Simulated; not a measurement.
**C₈H₁₆O₂: a spread of methods and bases**

How do the results and run time of C₈H₁₆O₂ respond when the settings are drawn wide?

Computed with an electronic-structure code, Gaussian basis. Level: the settings change from run to run.

## 1. The molecule

The structure was relaxed beforehand with PBE0-D4 in a triple-zeta def2 set.

SMILES `CCCCC(=O)OCCC`, 26 atoms, charge 0, spin multiplicity 1.

Atoms are counted from 1 here; the program's logs count them from 0.

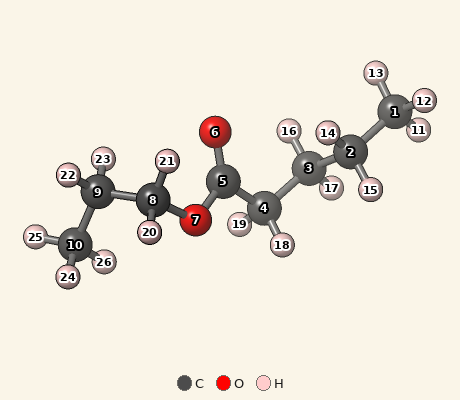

The structure; carbon dark grey, oxygen red, hydrogen pink; atoms are numbered from 1 in the order of the file.

## 2. B97M-V/ANO-RCC-VTZP

This run has charge +1, multiplicity 2, atoms shaken by 0.03 Å, high accuracy, the search for lower states set to full.

Contents of in.yaml:

```yaml
crystal:
  periodic: [false, false, false]
  atoms:
    - {symbol: C, position_ang: [-2.991456, 0.801800, -2.923353]}
    - {symbol: C, position_ang: [-1.806402, 0.207844, -2.334666]}
    - {symbol: C, position_ang: [-2.045503, -0.409312, -0.956559]}
    - {symbol: C, position_ang: [-0.879977, -0.958938, -0.234674]}
    - {symbol: C, position_ang: [0.174129, 0.067815, 0.133399]}
    - {symbol: O, position_ang: [-0.046413, 1.245971, 0.303729]}
    - {symbol: O, position_ang: [1.353118, -0.515640, 0.313565]}
    - {symbol: C, position_ang: [2.381520, 0.350428, 0.767535]}
    - {symbol: C, position_ang: [2.429753, 0.503721, 2.268407]}
    - {symbol: C, position_ang: [2.484560, -0.749795, 3.105867]}
    - {symbol: H, position_ang: [-3.889094, 0.010283, -3.044978]}
    - {symbol: H, position_ang: [-2.837275, 1.128632, -3.985538]}
    - {symbol: H, position_ang: [-3.471245, 1.605216, -2.428456]}
    - {symbol: H, position_ang: [-1.040399, 0.943404, -2.220703]}
    - {symbol: H, position_ang: [-1.392122, -0.617198, -2.934817]}
    - {symbol: H, position_ang: [-2.450087, 0.402106, -0.358078]}
    - {symbol: H, position_ang: [-2.923973, -1.158431, -0.993172]}
    - {symbol: H, position_ang: [-0.379099, -1.680717, -0.915704]}
    - {symbol: H, position_ang: [-1.160153, -1.471014, 0.682972]}
    - {symbol: H, position_ang: [3.357468, -0.129387, 0.443551]}
    - {symbol: H, position_ang: [2.302996, 1.349099, 0.258763]}
    - {symbol: H, position_ang: [3.257782, 1.229831, 2.543471]}
    - {symbol: H, position_ang: [1.459834, 1.019552, 2.571430]}
    - {symbol: H, position_ang: [3.472605, -1.278268, 2.816259]}
    - {symbol: H, position_ang: [2.495058, -0.588906, 4.207079]}
    - {symbol: H, position_ang: [1.815805, -1.415995, 2.831550]}
basis:
  gaussian: {orbitals: ANO-RCC-VTZP}
total_charge: 1
magnetization: {spin_polarized: true, initial_magnetization: 1}
hamiltonian: {xc: {name: B97M-V}}
accuracy: high
scf: {lower_state_search: full}
output: {forces: true}
```

Started as:

```console
> dft run in.yaml --threads 4 --pin off --events-out ev --progress --plain --max-ram 63488MiB --backend cuda --devices 0, --max-vram 37GiB
```

Log (excerpt; [...] marks lines left out):

```text
Functional definition: B97M-V
  name "B97M-V"
  cite "Mardirossian & Head-Gordon, J. Chem. Phys. 142, 074111 (2015) doi:10.1063/1.4907719"
  cite "Becke, J. Chem. Phys. 107, 8554 (1997) doi:10.1063/1.475007"
  cite "Vydrov & Van Voorhis, J. Chem. Phys. 133, 244103 (2010) doi:10.1063/1.3521275"
  # Of w^i u^j: cxij and so on, Table III.
[...]
  gx(w, u) = cx00 + cx01*u + cx02*u^2 + (cx10 + cx11*u)*w
  gss(w, u) = css00 + css02*u^2 + css10*w + (css32*w^3 + css42*w^4)*u^2
  gos(w, u) = cos00 + cos01*u + cos03*u^3 + cos10*w + cos32*w^3*u^2
[...]
      + integral(e_c_pw_mod_opposite_spin*gos(b97_w_opposite, b97_u_opposite)) + vv10(b, c)
10239 factors; integrals over basis functions are off by at most 3.3e-9 eV
[...]
mean field -12652.33518606 eV, -464.9647420270 hartree, gradient 6.8e-8 eV, S^2 0.753194; 13 other end points of the search recorded, 0 dependent functions left out
[...]
reference -12652.33520085 eV, -464.9647425704 hartree; 40, 39 occupied and 484, 485 virtual orbitals, 10239 factors
Total energy: -12652.33520085 eV, -464.9647425704 hartree
Relativity: scalar
Atom 0 at    -2.991456     0.801800    -2.923353 Å, force    -2.631533    -1.349553    -2.901742 eV/Å
Atom 1 at    -1.806402     0.207844    -2.334666 Å, force     0.190868    -2.614333     0.824526 eV/Å
Atom 2 at    -2.045503    -0.409312    -0.956559 Å, force    -2.325076     0.728897     0.405383 eV/Å
[...]
Atom 10 at    -3.889094     0.010283    -3.044978 Å, force     1.860503     1.356811     0.229532 eV/Å
Atom 11 at    -2.837275     1.128632    -3.985538 Å, force    -0.022041    -0.340845     0.962523 eV/Å
Atom 12 at    -3.471245     1.605216    -2.428456 Å, force    -0.063388     0.741548     0.869685 eV/Å
Atom 13 at    -1.040399     0.943404    -2.220703 Å, force     0.909554     0.770901     0.115207 eV/Å
Atom 14 at    -1.392122    -0.617198    -2.934817 Å, force     0.000801     0.622635    -0.360742 eV/Å
Atom 15 at    -2.450087     0.402106    -0.358078 Å, force    -0.359125    -0.045956     0.340130 eV/Å
Atom 16 at    -2.923973    -1.158431    -0.993172 Å, force     1.538537     0.854632    -0.128677 eV/Å
Atom 17 at    -0.379099    -1.680717    -0.915704 Å, force     0.071519     0.262169     0.748170 eV/Å
Atom 18 at    -1.160153    -1.471014     0.682972 Å, force     0.092752     0.083492     0.089551 eV/Å
Atom 19 at     3.357468    -0.129387     0.443551 Å, force    -1.290637     0.292654     0.201399 eV/Å
Atom 20 at     2.302996     1.349099     0.258763 Å, force     0.051863    -1.129112     0.585291 eV/Å
Atom 21 at     3.257782     1.229831     2.543471 Å, force    -1.099326    -0.837036    -0.428946 eV/Å
Atom 22 at     1.459834     1.019552     2.571430 Å, force     0.735466    -0.034821    -0.377824 eV/Å
Atom 23 at     3.472605    -1.278268     2.816259 Å, force    -1.053381     0.692594     0.749553 eV/Å
Atom 24 at     2.495058    -0.588906     4.207079 Å, force     0.026907    -0.007527    -1.065462 eV/Å
Atom 25 at     1.815805    -1.415995     2.831550 Å, force    -3.514870    -3.019049    -1.026181 eV/Å
Dipole moment:     0.130752    -0.191536     0.081628 e Å
```

Run time: 2.3 min. Hardware: 1 × H100 (card shared with other runs) with 4 threads of AMD EPYC 7R13, shared host; peak host memory 4.2 GiB.

Largest force 5.380 eV/Å, ⟨S²⟩ 0.753.

## 3. PBE/def2-mTZVPP

Set apart from the defaults: multiplicity 3, high accuracy.

Contents of in.yaml:

```yaml
crystal:
  periodic: [false, false, false]
  atoms:
    - {symbol: C, position_ang: [-3.030370, 0.786007, -2.964218]}
    - {symbol: C, position_ang: [-1.797415, 0.181953, -2.316119]}
    - {symbol: C, position_ang: [-2.076541, -0.362660, -0.924160]}
    - {symbol: C, position_ang: [-0.852164, -0.961703, -0.257748]}
    - {symbol: C, position_ang: [0.172845, 0.067098, 0.137535]}
    - {symbol: O, position_ang: [-0.042325, 1.241833, 0.279122]}
    - {symbol: O, position_ang: [1.368952, -0.501460, 0.341183]}
    - {symbol: C, position_ang: [2.419817, 0.362706, 0.792500]}
    - {symbol: C, position_ang: [2.398676, 0.538515, 2.295223]}
    - {symbol: C, position_ang: [2.566390, -0.764115, 3.057993]}
    - {symbol: H, position_ang: [-3.831798, 0.047093, -3.056175]}
    - {symbol: H, position_ang: [-2.812539, 1.165843, -3.964894]}
    - {symbol: H, position_ang: [-3.415872, 1.618562, -2.369448]}
    - {symbol: H, position_ang: [-1.009127, 0.938531, -2.253141]}
    - {symbol: H, position_ang: [-1.405923, -0.625224, -2.946962]}
    - {symbol: H, position_ang: [-2.468677, 0.439524, -0.291931]}
    - {symbol: H, position_ang: [-2.856126, -1.129603, -0.983460]}
    - {symbol: H, position_ang: [-0.368700, -1.710149, -0.891552]}
    - {symbol: H, position_ang: [-1.128436, -1.484433, 0.665409]}
    - {symbol: H, position_ang: [3.338246, -0.131517, 0.468885]}
    - {symbol: H, position_ang: [2.327796, 1.325069, 0.286731]}
    - {symbol: H, position_ang: [3.205941, 1.232795, 2.552553]}
    - {symbol: H, position_ang: [1.465306, 1.033936, 2.576533]}
    - {symbol: H, position_ang: [3.519068, -1.244120, 2.816474]}
    - {symbol: H, position_ang: [2.542914, -0.594433, 4.136330]}
    - {symbol: H, position_ang: [1.770044, -1.470028, 2.813336]}
basis:
  gaussian: {orbitals: def2-mTZVPP}
magnetization: {spin_polarized: true, initial_magnetization: 2}
hamiltonian: {xc: {name: PBE}}
accuracy: high
output: {forces: true}
```

The command is unchanged.

Log (excerpt; [...] marks lines left out):

```text
Functional definition: PBE
  name "PBE"
  cite "Perdew, Burke & Ernzerhof, Phys. Rev. Lett. 77, 3865 (1996) doi:10.1103/PhysRevLett.77.3865"
  parent pbe
[...]
6484 factors; integrals over basis functions are off by at most 1.4e-7 eV
[...]
mean field -12634.60481049 eV, -464.3131627426 hartree, gradient 7.3e-8 eV, S^2 2.003642; 6 other end points of the search recorded, 0 dependent functions left out
[...]
reference -12634.60481575 eV, -464.3131629362 hartree; 41, 39 occupied and 239, 241 virtual orbitals, 6484 factors
Total energy: -12634.60481575 eV, -464.3131629362 hartree
Atom 0 at    -3.030370     0.786007    -2.964218 Å, force    -0.025488     0.016140    -0.034275 eV/Å
Atom 1 at    -1.797415     0.181953    -2.316119 Å, force    -0.106707    -0.003071    -0.056460 eV/Å
Atom 2 at    -2.076541    -0.362660    -0.924160 Å, force     0.116398    -0.092867    -0.068767 eV/Å
[...]
Atom 16 at    -2.856126    -1.129603    -0.983460 Å, force    -0.221204    -0.236938    -0.012082 eV/Å
Atom 17 at    -0.368700    -1.710149    -0.891552 Å, force     0.356142    -0.138563    -0.342105 eV/Å
Atom 18 at    -1.128436    -1.484433     0.665409 Å, force    -0.516983    -0.470132     0.456629 eV/Å
Atom 19 at     3.338246    -0.131517     0.468885 Å, force     0.269533    -0.208844    -0.056501 eV/Å
Atom 20 at     2.327796     1.325069     0.286731 Å, force     0.082117     0.390857    -0.188426 eV/Å
Atom 21 at     3.205941     1.232795     2.552553 Å, force     0.198672     0.213534     0.117309 eV/Å
Atom 22 at     1.465306     1.033936     2.576533 Å, force    -0.302145     0.177597     0.064317 eV/Å
Atom 23 at     3.519068    -1.244120     2.816474 Å, force     0.232711    -0.117248    -0.048254 eV/Å
Atom 24 at     2.542914    -0.594433     4.136330 Å, force     0.007989     0.039117     0.272516 eV/Å
Atom 25 at     1.770044    -1.470028     2.813336 Å, force    -0.189945    -0.163040    -0.070936 eV/Å
Dipole moment:     0.165869    -0.100579     0.064692 e Å
```

Wall time 13 s (1 × H100 (card shared with other runs) with 4 threads of AMD EPYC 7R13, shared host).

Largest force 8.395 eV/Å, dipole 0.98 D, ⟨S²⟩ 2.004.

## 4. BLYP/def2-SVP

This run has multiplicity 3, D3(BJ) with three-body dispersion.

Edit in.yaml of step 3 so:

```diff
@@ -30,6 +30,4 @@
 basis:
-  gaussian: {orbitals: def2-mTZVPP}
+  gaussian: {orbitals: def2-SVP}
 magnetization: {spin_polarized: true, initial_magnetization: 2}
-hamiltonian: {xc: {name: PBE}}
-accuracy: high
-output: {forces: true}
+hamiltonian: {xc: {name: BLYP}, dispersion: d3bjatm}
```

Started as:

```console
> dft run in.yaml --threads 4 --pin off --events-out ev --progress --plain --max-ram 63488MiB --backend cpu
```

Log (excerpt; [...] marks lines left out):

```text
Functional definition: BLYP
  name "BLYP"
  cite "Becke, Phys. Rev. A 38, 3098 (1988) doi:10.1103/PhysRevA.38.3098"
  cite "Lee, Yang & Parr, Phys. Rev. B 37, 785 (1988) doi:10.1103/PhysRevB.37.785"
[...]
2478 factors; their error is unknown
[...]
mean field -12631.15937791 eV, -464.1865454308 hartree, gradient 1.4e-5 eV, S^2 2.003417; 6 other end points of the search recorded, 0 dependent functions left out
reference -12631.15982950 eV, -464.1865620265 hartree; 41, 39 occupied and 179, 181 virtual orbitals, 2478 factors
Total energy: -12632.37209382 eV, -464.2311119187 hartree
```

Wall time 9.5 s (4 threads of AMD EPYC 7R13, shared host).

⟨S²⟩ 2.003.

## 5. RPBE/aug-cc-pVDZ

Set apart from the defaults: multiplicity 3, density fitting with def2-universal-jkfit, a point charge of 2.00 e beside it, the search for lower states set to light.

Edit in.yaml of step 4 so:

```diff
@@ -30,4 +30,6 @@
 basis:
-  gaussian: {orbitals: def2-SVP}
+  gaussian: {orbitals: aug-cc-pVDZ, fitting: {mean_field: def2-universal-jkfit}, point_charges: [{charge: 2.00, position_ang: [7.431, -0.556, 0.499]}]}
 magnetization: {spin_polarized: true, initial_magnetization: 2}
-hamiltonian: {xc: {name: BLYP}, dispersion: d3bjatm}
+hamiltonian: {xc: {name: RPBE}}
+scf: {lower_state_search: light}
+output: {forces: true}
```

Started as:

```console
> dft run in.yaml --threads 4 --pin off --events-out ev --progress --plain --max-ram 63488MiB --backend cuda --devices 0, --max-vram 37GiB
```

Log (excerpt; [...] marks lines left out):

```text
Functional definition: RPBE
  name "RPBE"
  cite "Hammer, Hansen & Nørskov, Phys. Rev. B 59, 7413 (1999) doi:10.1103/PhysRevB.59.7413"
  cite "Perdew, Burke & Ernzerhof, Phys. Rev. Lett. 77, 3865 (1996) doi:10.1103/PhysRevLett.77.3865"
[...]
1042 factors; integrals over basis functions are off by at most 2.4e-1 eV
[...]
mean field -12654.71491791 eV, -465.0521955592 hartree, gradient 9.2e-6 eV, S^2 2.001836; 10 other end points of the search recorded, 0 dependent functions left out
[...]
reference -12654.71507223 eV, -465.0522012305 hartree; 41, 39 occupied and 333, 335 virtual orbitals, 1042 factors
Total energy: -12654.71507223 eV, -465.0522012305 hartree
Atom 0 at    -3.030370     0.786007    -2.964218 Å, force     0.845357     0.388011     0.093554 eV/Å
Atom 1 at    -1.797415     0.181953    -2.316119 Å, force    -1.549877    -0.705530    -0.214920 eV/Å
[...]
Atom 16 at    -2.856126    -1.129603    -0.983460 Å, force    -0.394621    -0.448491    -0.143595 eV/Å
Atom 17 at    -0.368700    -1.710149    -0.891552 Å, force     0.600267    -0.117294    -0.217191 eV/Å
Atom 18 at    -1.128436    -1.484433     0.665409 Å, force    -0.055015    -0.061911     0.544166 eV/Å
Atom 19 at     3.338246    -0.131517     0.468885 Å, force     2.754707     0.981692     1.466241 eV/Å
Atom 20 at     2.327796     1.325069     0.286731 Å, force     0.323618     0.190722    -0.376278 eV/Å
Atom 21 at     3.205941     1.232795     2.552553 Å, force     0.216227     0.454902     0.199243 eV/Å
Atom 22 at     1.465306     1.033936     2.576533 Å, force    -0.450481     0.401442     0.170044 eV/Å
Atom 23 at     3.519068    -1.244120     2.816474 Å, force     0.467984    -0.295625    -0.023906 eV/Å
Atom 24 at     2.542914    -0.594433     4.136330 Å, force     0.064181     0.125840     0.439793 eV/Å
Atom 25 at     1.770044    -1.470028     2.813336 Å, force    -0.146335    -0.327440    -0.227127 eV/Å
Dipole moment:    -6.605138     0.507168    -0.438861 e Å
```

It took 9.6 s on 1 × H100 (card shared with other runs) with 4 threads of AMD EPYC 7R13, shared host.

Largest force 3.271 eV/Å, dipole 31.89 D, ⟨S²⟩ 2.002.

## 6. BHLYP/def2-SVPD

Edit in.yaml of step 5 so:

```diff
@@ -30,6 +30,3 @@
 basis:
-  gaussian: {orbitals: aug-cc-pVDZ, fitting: {mean_field: def2-universal-jkfit}, point_charges: [{charge: 2.00, position_ang: [7.431, -0.556, 0.499]}]}
-magnetization: {spin_polarized: true, initial_magnetization: 2}
-hamiltonian: {xc: {name: RPBE}}
-scf: {lower_state_search: light}
-output: {forces: true}
+  gaussian: {orbitals: def2-SVPD}
+hamiltonian: {xc: {name: BHLYP}}
```

The command is unchanged.

Log:

```text
Functional definition: BHLYP
  name "BHLYP"
  cite "Becke, J. Chem. Phys. 98, 1372 (1993) doi:10.1063/1.464304"
  cite "Becke, Phys. Rev. A 38, 3098 (1988) doi:10.1103/PhysRevA.38.3098"
  cite "Lee, Yang & Parr, Phys. Rev. B 37, 785 (1988) doi:10.1103/PhysRevB.37.785"
  parameter a = 0.5
  exchange = (1 - a)*b88_x + a*exact_x
  correlation = lyp_c
3000 factors; their error is unknown
mean field evaluation 1: about -12625.1367 eV, gradient 7.0e1 eV
mean field evaluation 2: about -12626.2094 eV, gradient 7.0e1 eV
mean field evaluation 4: about -12635.9354 eV, gradient 4.3e0 eV
mean field evaluation 8: about -12635.9797 eV, gradient 7.2e-2 eV
mean field evaluation 16: about -12635.9864 eV, gradient 1.4e-4 eV
mean field -12635.98639101 eV, -464.3639348904 hartree, gradient 5.6e-5 eV, S^2 0.000000; 0 other end points of the search recorded, 0 dependent functions left out
reference -12635.98666144 eV, -464.3639448287 hartree; 40, 40 occupied and 294, 294 virtual orbitals, 3000 factors
Total energy: -12635.98666144 eV, -464.3639448287 hartree
```

It took 2.4 s on 1 × H100 (card shared with other runs) with 4 threads of AMD EPYC 7R13, shared host.

## 7. RPBE/def2-mTZVP

Set apart from the defaults: atoms shaken by 0.15 Å, D3(BJ) dispersion, relativity set to none, the search for lower states set to light.

Contents of in.yaml:

```yaml
crystal:
  periodic: [false, false, false]
  atoms:
    - {symbol: C, position_ang: [-3.182628, 0.964882, -2.970798]}
    - {symbol: C, position_ang: [-1.695158, 0.160766, -2.148249]}
    - {symbol: C, position_ang: [-1.688781, -0.362307, -0.927911]}
    - {symbol: C, position_ang: [-0.847970, -0.938208, -0.533327]}
    - {symbol: C, position_ang: [0.179521, 0.072482, 0.238588]}
    - {symbol: O, position_ang: [-0.189591, 1.348024, 0.052687]}
    - {symbol: O, position_ang: [1.506415, -0.655674, 0.410091]}
    - {symbol: C, position_ang: [2.465594, 0.706722, 0.992605]}
    - {symbol: C, position_ang: [2.237622, 0.505976, 2.394116]}
    - {symbol: C, position_ang: [2.787758, -0.837247, 2.978211]}
    - {symbol: H, position_ang: [-3.784964, -0.258992, -3.133554]}
    - {symbol: H, position_ang: [-2.774478, 1.162088, -4.093065]}
    - {symbol: H, position_ang: [-3.599789, 1.530057, -2.364471]}
    - {symbol: H, position_ang: [-1.182404, 1.000463, -2.429145]}
    - {symbol: H, position_ang: [-1.640179, -0.601468, -3.156392]}
    - {symbol: H, position_ang: [-2.569797, 0.293097, -0.151394]}
    - {symbol: H, position_ang: [-3.138352, -1.026552, -0.922554]}
    - {symbol: H, position_ang: [-0.232083, -1.739928, -0.926439]}
    - {symbol: H, position_ang: [-1.295933, -1.530668, 0.661654]}
    - {symbol: H, position_ang: [3.422782, -0.052414, 0.540555]}
    - {symbol: H, position_ang: [2.198014, 1.360534, 0.536576]}
    - {symbol: H, position_ang: [3.170623, 1.006349, 2.644752]}
    - {symbol: H, position_ang: [1.432029, 1.270660, 2.471555]}
    - {symbol: H, position_ang: [3.158744, -1.452603, 2.726903]}
    - {symbol: H, position_ang: [2.481756, -0.591871, 3.966502]}
    - {symbol: H, position_ang: [1.872643, -1.289181, 2.798370]}
basis:
  gaussian: {orbitals: def2-mTZVP}
hamiltonian: {xc: {name: RPBE}, dispersion: d3bj, pseudopotentials: {relativity: none}}
scf: {lower_state_search: light}
```

Started as:

```console
> dft run in.yaml --threads 4 --pin off --events-out ev --progress --plain --max-ram 63488MiB --backend cpu
```

Log:

```text
Functional definition: RPBE
  name "RPBE"
  cite "Hammer, Hansen & Nørskov, Phys. Rev. B 59, 7413 (1999) doi:10.1103/PhysRevB.59.7413"
  cite "Perdew, Burke & Ernzerhof, Phys. Rev. Lett. 77, 3865 (1996) doi:10.1103/PhysRevLett.77.3865"
  parameter kappa = 0.804
  parameter beta = 0.06672455060314922
  exchange = rpbe_x(kappa = kappa, mu = beta*pi^2/3)
  correlation = pbe_c(beta = beta)
2480 factors; their error is unknown
mean field evaluation 1: about -12585.3941 eV, gradient 1.4e2 eV
mean field evaluation 2: about -12387.5471 eV, gradient 2.9e2 eV
mean field evaluation 4: about -12617.3220 eV, gradient 8.7e1 eV
mean field evaluation 8: about -12631.3121 eV, gradient 2.8e0 eV
mean field evaluation 16: about -12631.2090 eV, gradient 1.1e-1 eV
mean field -12631.20900994 eV, -464.1883693743 hartree, gradient 6.7e-5 eV, S^2 0.000000; 0 other end points of the search recorded, 0 dependent functions left out
reference -12631.20907490 eV, -464.1883717614 hartree; 40, 40 occupied and 208, 208 virtual orbitals, 2480 factors
Total energy: -12634.01264133 eV, -464.2914009274 hartree
```

It took 3.2 s on 4 threads of AMD EPYC 7R13, shared host.

(Continued in part 2 of 2.)
